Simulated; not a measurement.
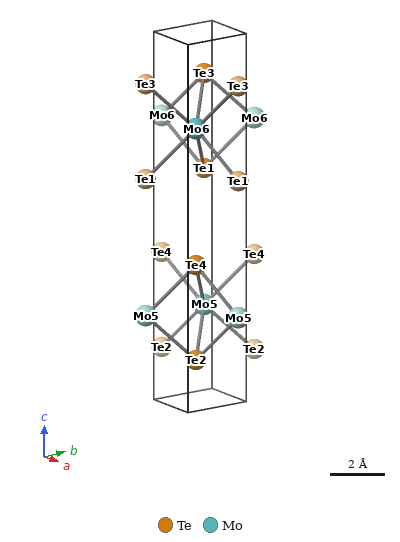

The structure as given in the input (ball-and-stick view of the cell of the calculation, seen slightly off an axis; neighbours outside the cell are drawn fainter; atoms are numbered from 1 in the order of the input). An atom can appear more than once, as a periodic image. Near neighbours in the periodic cell (some may lie outside the picture): Te has 3 Mo at 2.72 Å; Mo has 6 Te at 2.72 Å.

# MoTe2: geometry relaxation (part 1 of 2)

MoTe2 (P6₃/mmc, 6 atoms in the cell), computed with DFT PBE, scalar-relativistic, plane waves, PAW, spin-polarised.

The structure derives from an entry of the Crystallography Open Database. Figures and captions count atoms from 1; the log counts them from 0 in places.

The input
```yaml
crystal:
  lattice:
    - [3.5181997385, 0.0, 0.0]
    - [-1.7590998693, 3.0468503492, 0.0]
    - [0.0, 0.0, 13.9735999514]
  atoms:
    - { symbol: Te, position: [0.3333333333, 0.6666666667, 0.621] }
    - { symbol: Te, position: [0.6666666667, 0.3333333333, 0.121] }
    - { symbol: Te, position: [0.3333333333, 0.6666666667, 0.879] }
    - { symbol: Te, position: [0.6666666667, 0.3333333333, 0.379] }
    - { symbol: Mo, position: [0.3333333333, 0.6666666667, 0.25], spin: 0.05 }
    - { symbol: Mo, position: [0.6666666667, 0.3333333333, 0.75], spin: 0.05 }
basis:
  ecutwfc: 420
  ecutrho_ratio: 4
kpoints:
  mp_grid: { grid: [8, 8, 2] }
hamiltonian:
  xc: pbe
scf:
  occupations: { method: gaussian, width: 0.05 }
  lower_state_search: "off"
output:
  forces: true
  stress: true
  eigenvalues: true
  populations: true
magnetization:
  spin_polarized: true
relax:
  f_tol: 0.015
  max_steps: 40
  cell: { stress_tol: 0.15, fix: [volume] }
checkpoint:
  read: start.run
  write: ck
  compress: false
  write_wavefunctions: false
  write_every: 100000
```

Machine: 4 threads of Arm Neoverse V1, 24 GiB of memory available, shared host.

Launch command:
```bash
dft run input.yaml --threads 4 --pin off --max-ram 8192MiB --backend cpu --events-out ev --progress --plain --runs-dir out
```

The program's output
```
Warning: checkpoint.read: spin seed differs: saved 87e3b18fc63c…, current 93859ec313e5…; the loaded state replaces the seed-built initial guess (but the starting_ns of a DFT+U solve that opens without the state's occupation matrices), so the run may converge into the producing seed's basin, or, where the symmetry group that follows from this deck's starting moments and starting_ns does not hold the saved magnetisation, lose that magnetisation at its first build. Where atoms have moved since the state was saved, this difference can also decide whether moments are moved with them. A self-consistent run of this deck without the state starts from its starting moments and, under a DFT+U term, its starting_ns
Engine: dft, aarch64-unknown-linux-gnu
Pseudopotentials: kind: paw
Pseudopotential: Te, paw, valence charge 16, recommended cutoff 420 eV (normal), Te.paw
Pseudopotential: Mo, paw, valence charge 14, recommended cutoff 420 eV (normal), Mo.paw
Functional definition: PBE
  parameter kappa = 0.804
  parameter beta = 0.06672455060314922
  exchange = pbe_x(kappa = kappa, mu = beta*pi^2/3)
  correlation = pbe_c(beta = beta)
Crystal: 6 atoms, lattice volume = 149.789 Å³
Basis set: ecut = 420 eV, 2909 PW (Γ), exchange–correlation on 48×48×192 points (8 copies of the dense FFT grid, shifted against one another)
Bands: 56, of which v1, the nominal top of the filled ones, is band 46 counted from 1 (45 counted from 0)
Symmetry: 24 space group operations
Space group: P63/mmc (ITA 194), of the structure as read, at distance tolerance 5.3e-5 Å
Magnetic group: BNS 194.263 (UNI 1493), of the structure as read, at distance tolerance 5.3e-5 Å
k-points: 20 of 128
Non-local potential: Te, projectors of the file, l = 0: 2, l = 1: 2, l = 2: 2, l = 3: 2
Non-local potential: Mo, projectors of the file, l = 0: 3, l = 1: 2, l = 2: 2, l = 3: 1
PAW form: soft (Blöchl's): semilocal exchange-correlation on the pseudo side does not see the compensation charge
PAW one-centre angular grid: Te, 590 points (default); XC on 64 Gauss nodes
PAW one-centre angular grid: Mo, 590 points (default); XC on 64 Gauss nodes
Initial density: read from a saved state, or passed on in memory by an earlier SCF of this step, an earlier step, the calling program or the single point that the run made first
Stability of the state it starts from, as read at its close in the collinear treatment: not read negative (Ritz values of 1 − χ₀K, real part plus size of imaginary part, from 0.85 to 0.99, by its mixing steps under the symmetry group of the SCF that read it); its run was given moments
Starting moments: Σ|m| = 0.1 μB on 2 of 6 sites; this step starts from the density that it was given
Initial wavefunctions: pseudopotential atomic-orbital guess
Functional: x = pbe(κ = 0.804, μ = 0.2195149727645171), c = pbe(β = 0.06672455060314922)
iter 1 solved again at ethr=1.57e-7 eV; its pass at ethr=3.10e-3 eV (dr2=1.45e-4 eV) is discarded
SCF iter   1: F=—  HF=-37833.393705 eV  |F-HF|=—  |Δ(HF+E_count)|=         —  Δρ=8.64e-7 (↑7.89e-7 ↓8.64e-7)  dr2=1.16e-8  dr2_m=2.68e-12  M=0.000 μB ∫|m|=0.000 μB  β_m=0.30  ethr=1.57e-7  ⟨swp⟩=4.0  Hψ=14840  notcnv=0
eigensolver tolerance schedule: the retry pair's looser diagonalisation over-reported the residual by 12496.67 of it (diagonalisation noise at 1.73 of the residual, at the tolerance the schedule requests for it); recorded, not acted on — ethr = c·dr2/N_el stays at c = 1.0e-1
preconditioner: auto → Resta (q_TF=auto, 2.515 Å⁻¹)  ε∞=6.9  [insulator: Δε(μ)=0.803 eV  Ē_g=7.480 eV  σ=0.050 eV  W_gap=1.00  n_scr=52 (ndim 8)  ℏωp=18.2 eV  f_vac=0.019  D(μ)=0.00/eV (n_scr^D=0)  ε∞_Penn≈6.9]
spin=Collinear: Resta preconditioning applied to the charge; magnetization (m = ρ↑ − ρ↓) channel mixes plain (no charge-response kernel on spin).
SCF iter   2: F=—  HF=-37833.393693 eV  |F-HF|=—  |Δ(HF+E_count)|=   1.23e-5  Δρ=2.28e-7 (↑1.87e-7 ↓2.28e-7)  dr2=4.61e-10  dr2_m=1.49e-12  M=0.000 μB ∫|m|=0.000 μB  β_m=0.33  ethr=1.26e-11  ⟨swp⟩=7.8  Hψ=8694  notcnv=0
SCF iter   3: F=-37833.393693 eV  HF=-37833.393693 eV  |F-HF|=1.09e-10  |Δ(HF+E_count)|=  5.09e-11  Δρ=1.25e-7 (↑1.22e-7 ↓1.25e-7)  dr2=8.19e-11  dr2_m=8.80e-13  M=0.000 μB ∫|m|=0.000 μB  ethr=1.00e-12  ⟨swp⟩=1.0  Hψ=4640  notcnv=0
WARN: the starting moments were not kept: the SCF closed with an absolute magnetisation of 2.6e-6 μB, where they sum to 0.1 μB in size (2 sites). That is at most 0.1 of that sum. Measured as dr2_m measures the in/out step, that magnetisation stands 3.6e-13 eV from none, at or under the dr2_threshold of 1.0e-7 eV: it is no larger than a step whose dr2_m would equal this threshold. The system may hold no moment; this SCF shows only that its start led to no more than that. This SCF took its magnetisation from a saved state (the deck's checkpoint.read, a session's seed or a resume), or from the single point or search that the run made first, and not from the starting moments. Where the run's atoms have moved since that state, how it is taken is a key of its own (checkpoint.density_extrapolation: follow_atoms, where typed, takes the whole of its magnetisation to them with its atoms, but for some exceptions; the density_extrapolation keyword of a session's seed is the same key). To be rid of a resumed run's state, run its deck in a fresh run directory. To be rid of the state of a single point that the run made first, give starting moments in the input or, where a deck that gives them still makes one, type scf.lower_state_search: off. To try another start, run it without that state.
SCF 1 converged in 3 iterations: F = -37833.393693 eV  dr2 = 8.19e-11
  greatest PAW one-centre occupation: 0.998 electrons in one spin orbital (limit 2), on the Mo atom at site 5 (counted from 0), in its partial waves of l = 0
relax step   1: F+E_penalty+E_count = -37833.39369298 eV  Δ(F+E_penalty+E_count) = +0.000e0 eV  max|allowed force component| = 1.739e-1 eV/Å  Δτ_max = 0.0000 Å  P = +2.932 GPa  Ω = 149.789 Å³  fix = [volume]  reactions: volume +2.932 GPa  (3 SCF iters, dr2 threshold 1.00e-7 eV, accepted)
Initial density: handed on by an earlier stage of this run
Initial wavefunctions: those handed on with the density
iter 1 solved again at ethr=3.74e-5 eV; its pass at ethr=3.10e-3 eV (dr2=3.44e-2 eV) is discarded
SCF iter   1: F=—  HF=-37833.368400 eV  |F-HF|=—  |Δ(HF+E_count)|=         —  Δρ=1.75e-3 (↑1.75e-3 ↓1.75e-3)  dr2=3.32e-2  dr2_m=3.58e-10  M=0.000 μB ∫|m|=0.000 μB  β_m=0.30  ethr=3.74e-5  ⟨swp⟩=1.6  Hψ=8902  notcnv=0
preconditioner: auto → Resta (q_TF=auto, 2.515 Å⁻¹)  ε∞=7.1  [insulator: Δε(μ)=0.760 eV  Ē_g=7.369 eV  σ=0.050 eV  W_gap=1.00  n_scr=52 (ndim 8)  ℏωp=18.2 eV  f_vac=0.013  D(μ)=0.00/eV (n_scr^D=0)  ε∞_Penn≈7.1]
spin=Collinear: Resta preconditioning applied to the charge; magnetization (m = ρ↑ − ρ↓) channel mixes plain (no charge-response kernel on spin).
SCF iter   2: F=—  HF=-37833.364626 eV  |F-HF|=—  |Δ(HF+E_count)|=   3.77e-3  Δρ=8.91e-4 (↑8.91e-4 ↓8.91e-4)  dr2=3.72e-3  dr2_m=2.07e-10  M=0.000 μB ∫|m|=0.000 μB  β_m=0.36  ethr=3.61e-5  ⟨swp⟩=1.7  Hψ=2312  notcnv=0
SCF iter   3: F=—  HF=-37833.364199 eV  |F-HF|=—  |Δ(HF+E_count)|=   4.26e-4  Δρ=5.61e-4 (↑5.61e-4 ↓5.61e-4)  dr2=1.42e-3  dr2_m=8.86e-11  M=0.000 μB ∫|m|=0.000 μB  β_m=0.65  ethr=4.04e-6  ⟨swp⟩=1.1  Hψ=2245  notcnv=0
SCF iter   4: F=—  HF=-37833.363987 eV  |F-HF|=—  |Δ(HF+E_count)|=   2.12e-4  Δρ=6.42e-5 (↑6.42e-5 ↓6.42e-5)  dr2=2.68e-5  dr2_m=2.78e-12  M=0.000 μB ∫|m|=0.000 μB  β_m=0.76  ethr=1.54e-6  ⟨swp⟩=2.4  Hψ=3392  notcnv=0
SCF iter   5: F=—  HF=-37833.363984 eV  |F-HF|=—  |Δ(HF+E_count)|=   3.07e-6  Δρ=1.93e-5 (↑1.93e-5 ↓1.93e-5)  dr2=2.53e-6  dr2_m=1.71e-13  M=0.000 μB ∫|m|=0.000 μB  β_m=0.88  ethr=2.91e-8  ⟨swp⟩=2.2  Hψ=2871  notcnv=0
SCF iter   6: F=-37833.363985 eV  HF=-37833.363985 eV  |F-HF|=2.83e-8  |Δ(HF+E_count)|=   7.04e-7  Δρ=4.48e-6 (↑4.48e-6 ↓4.48e-6)  dr2=1.96e-7  dr2_m=1.61e-14  M=0.000 μB ∫|m|=0.000 μB  ethr=6.52e-10  ⟨swp⟩=6.3  Hψ=8648  notcnv=0
the starting moments were not kept: the SCF closed with an absolute magnetisation of 2.7e-7 μB, where they sum to 0.1 μB in size (2 sites). That is at most 0.1 of that sum. Measured as dr2_m measures the in/out step, that magnetisation stands 2.4e-15 eV from none, at or under the dr2_threshold of 6.0e-7 eV: it is no larger than a step whose dr2_m would equal this threshold.
SCF 2 converged in 6 iterations: F = -37833.363985 eV  dr2 = 1.96e-7
relax step   2: F+E_penalty+E_count = -37833.36398505 eV  Δ(F+E_penalty+E_count) = +2.971e-2 eV  max|allowed force component| = 4.746e-1 eV/Å  Δτ_max = 0.0468 Å  P = +0.306 GPa  Ω = 149.789 Å³  energy of the carried Pulay correction = +2.939e-16 eV  fix = [volume]  (6 SCF iters, dr2 threshold 6.00e-7 eV, rejected (line search))
iter 1 solved again at ethr=1.79e-5 eV; its pass at ethr=3.10e-3 eV (dr2=1.65e-2 eV) is discarded
SCF iter   1: F=—  HF=-37833.400071 eV  |F-HF|=—  |Δ(HF+E_count)|=         —  Δρ=1.23e-3 (↑1.23e-3 ↓1.23e-3)  dr2=1.58e-2  dr2_m=3.50e-9  M=0.000 μB ∫|m|=0.000 μB  β_m=0.30  ethr=1.79e-5  ⟨swp⟩=2.0  Hψ=8959  notcnv=0
preconditioner: auto → Resta (q_TF=auto, 2.515 Å⁻¹)  ε∞=7.0  [insulator: Δε(μ)=0.799 eV  Ē_g=7.433 eV  σ=0.050 eV  W_gap=1.00  n_scr=52 (ndim 8)  ℏωp=18.2 eV  f_vac=0.016  D(μ)=0.00/eV (n_scr^D=0)  ε∞_Penn≈7.0]
spin=Collinear: Resta preconditioning applied to the charge; magnetization (m = ρ↑ − ρ↓) channel mixes plain (no charge-response kernel on spin).
SCF iter   2: F=—  HF=-37833.398253 eV  |F-HF|=—  |Δ(HF+E_count)|=   1.82e-3  Δρ=6.37e-4 (↑6.36e-4 ↓6.37e-4)  dr2=1.93e-3  dr2_m=2.05e-9  M=0.000 μB ∫|m|=0.000 μB  β_m=0.36  ethr=1.72e-5  ⟨swp⟩=1.6  Hψ=2292  notcnv=0
SCF iter   3: F=—  HF=-37833.398017 eV  |F-HF|=—  |Δ(HF+E_count)|=   2.36e-4  Δρ=3.95e-4 (↑3.94e-4 ↓3.95e-4)  dr2=7.11e-4  dr2_m=8.68e-10  M=0.000 μB ∫|m|=0.000 μB  β_m=0.65  ethr=2.09e-6  ⟨swp⟩=1.1  Hψ=2242  notcnv=0
SCF iter   4: F=—  HF=-37833.397899 eV  |F-HF|=—  |Δ(HF+E_count)|=   1.18e-4  Δρ=4.43e-5 (↑4.43e-5 ↓4.42e-5)  dr2=1.27e-5  dr2_m=7.68e-12  M=0.000 μB ∫|m|=0.000 μB  β_m=0.76  ethr=7.73e-7  ⟨swp⟩=2.0  Hψ=2870  notcnv=0
SCF iter   5: F=—  HF=-37833.397900 eV  |F-HF|=—  |Δ(HF+E_count)|=   8.23e-7  Δρ=1.32e-5 (↑1.32e-5 ↓1.32e-5)  dr2=1.05e-6  dr2_m=4.10e-13  M=0.000 μB ∫|m|=0.000 μB  β_m=0.88  ethr=1.38e-8  ⟨swp⟩=2.2  Hψ=3042  notcnv=0
SCF iter   6: F=—  HF=-37833.397898 eV  |F-HF|=—  |Δ(HF+E_count)|=   1.73e-6  Δρ=3.34e-6 (↑3.34e-6 ↓3.34e-6)  dr2=1.23e-7  dr2_m=1.58e-14  M=0.000 μB ∫|m|=0.000 μB  β_m=0.94  ethr=1.14e-9  ⟨swp⟩=2.0  Hψ=2910  notcnv=0
SCF iter   7: F=—  HF=-37833.397898 eV  |F-HF|=—  |Δ(HF+E_count)|=   2.42e-8  Δρ=8.18e-7 (↑8.18e-7 ↓8.18e-7)  dr2=5.99e-9  dr2_m=2.26e-15  M=0.000 μB ∫|m|=0.000 μB  β_m=0.96  ethr=1.33e-10  ⟨swp⟩=2.0  Hψ=2967  notcnv=0
SCF iter   8: F=-37833.397898 eV  HF=-37833.397898 eV  |F-HF|=1.16e-10  |Δ(HF+E_count)|=   1.76e-9  Δρ=2.34e-7 (↑2.34e-7 ↓2.34e-7)  dr2=4.09e-10  dr2_m=3.64e-16  M=0.000 μB ∫|m|=0.000 μB  ethr=1.00e-12  ⟨swp⟩=5.8  Hψ=7986  notcnv=0
the starting moments were not kept: the SCF closed with an absolute magnetisation of 2.3e-8 μB, where they sum to 0.1 μB in size (2 sites). That is at most 0.1 of that sum. Measured as dr2_m measures the in/out step, that magnetisation stands 3.6e-17 eV from none, at or under the dr2_threshold of 5.4e-10 eV: it is no larger than a step whose dr2_m would equal this threshold.
SCF 3 converged in 8 iterations: F = -37833.397898 eV  dr2 = 4.09e-10
relax step   3: F+E_penalty+E_count = -37833.39789814 eV  Δ(F+E_penalty+E_count) = -4.205e-3 eV  max|allowed force component| = 7.704e-3 eV/Å  Δτ_max = 0.0139 Å  P = +2.151 GPa  Ω = 149.789 Å³  energy of the carried Pulay correction = +9.796e-18 eV  fix = [volume]  reactions: volume +2.151 GPa  (8 SCF iters, accepted)
Initial wavefunctions: pseudopotential atomic-orbital guess (no wavefunctions were taken with the density)
iter 1 solved again at ethr=1.50e-7 eV; its pass at ethr=3.10e-3 eV (dr2=1.38e-4 eV) is discarded
SCF iter   1: F=—  HF=-37833.397854 eV  |F-HF|=—  |Δ(HF+E_count)|=         —  Δρ=2.77e-5 (↑2.77e-5 ↓2.77e-5)  dr2=9.58e-8  dr2_m=2.22e-14  M=0.000 μB ∫|m|=0.000 μB  β_m=0.30  ethr=1.50e-7  ⟨swp⟩=4.0  Hψ=14732  notcnv=0
preconditioner: auto → Resta (q_TF=auto, 2.515 Å⁻¹)  ε∞=7.0  [insulator: Δε(μ)=0.787 eV  Ē_g=7.443 eV  σ=0.050 eV  W_gap=1.00  n_scr=52 (ndim 8)  ℏωp=18.2 eV  f_vac=0.015  D(μ)=0.00/eV (n_scr^D=0)  ε∞_Penn≈7.0]
spin=Collinear: Resta preconditioning applied to the charge; magnetization (m = ρ↑ − ρ↓) channel mixes plain (no charge-response kernel on spin).
SCF iter   2: F=—  HF=-37833.397878 eV  |F-HF|=—  |Δ(HF+E_count)|=   2.44e-5  Δρ=1.95e-5 (↑1.95e-5 ↓1.95e-5)  dr2=4.72e-8  dr2_m=8.41e-16  M=0.000 μB ∫|m|=0.000 μB  β_m=0.65  ethr=1.04e-10  ⟨swp⟩=2.3  Hψ=4076  notcnv=0
SCF iter   3: F=—  HF=-37833.397903 eV  |F-HF|=—  |Δ(HF+E_count)|=   2.50e-5  Δρ=4.66e-7 (↑4.66e-7 ↓4.65e-7)  dr2=1.76e-9  dr2_m=1.44e-14  M=0.000 μB ∫|m|=0.000 μB  β_m=0.55  ethr=5.13e-11  ⟨swp⟩=2.0  Hψ=2564  notcnv=0
SCF iter   4: F=-37833.397903 eV  HF=-37833.397903 eV  |F-HF|=7.28e-12  |Δ(HF+E_count)|=   4.93e-9  Δρ=1.45e-7 (↑1.45e-7 ↓1.44e-7)  dr2=1.35e-10  dr2_m=4.84e-15  M=0.000 μB ∫|m|=0.000 μB  ethr=1.00e-12  ⟨swp⟩=5.8  Hψ=7604  notcnv=0
the starting moments were not kept: the SCF closed with an absolute magnetisation of 7.4e-8 μB, where they sum to 0.1 μB in size (2 sites). That is at most 0.1 of that sum. Measured as dr2_m measures the in/out step, that magnetisation stands 1.9e-16 eV from none, at or under the dr2_threshold of 5.4e-10 eV: it is no larger than a step whose dr2_m would equal this threshold.
SCF 4 converged in 4 iterations: F = -37833.397903 eV  dr2 = 1.35e-10
relax step   4: F+E_penalty+E_count = -37833.39790335 eV  Δ(F+E_penalty+E_count) = -5.212e-6 eV  max|allowed force component| = 7.711e-3 eV/Å  Δτ_max = 0.0000 Å  P = +2.151 GPa  Ω = 149.789 Å³  fix = [volume]  reactions: volume +2.151 GPa  stress off target by 1.96e-2 GPa on what of the cell is left free  SCF on the basis re-selected at this cell (its energy is not comparable with the rows above)  (4 SCF iters)
```

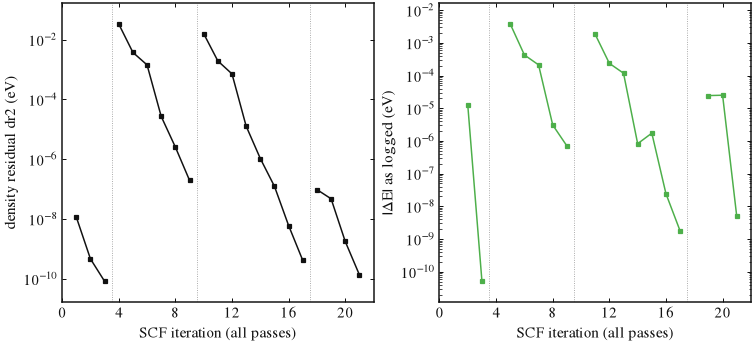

Convergence of the self-consistent field: density residual dr2 and size of the energy change against the SCF iteration. The dotted lines part the SCF passes of the relaxation: geometry steps, rejected trials and re-solves on a re-selected basis. The passes take 3, 6, 8 and 4 iterations.

Cost: the PBE fixed-volume relaxation behind this (6 atoms in its input) took 19 s (wall time) on 4 threads of Arm Neoverse V1. The machine was shared, so the time is rough. The program was a development build.
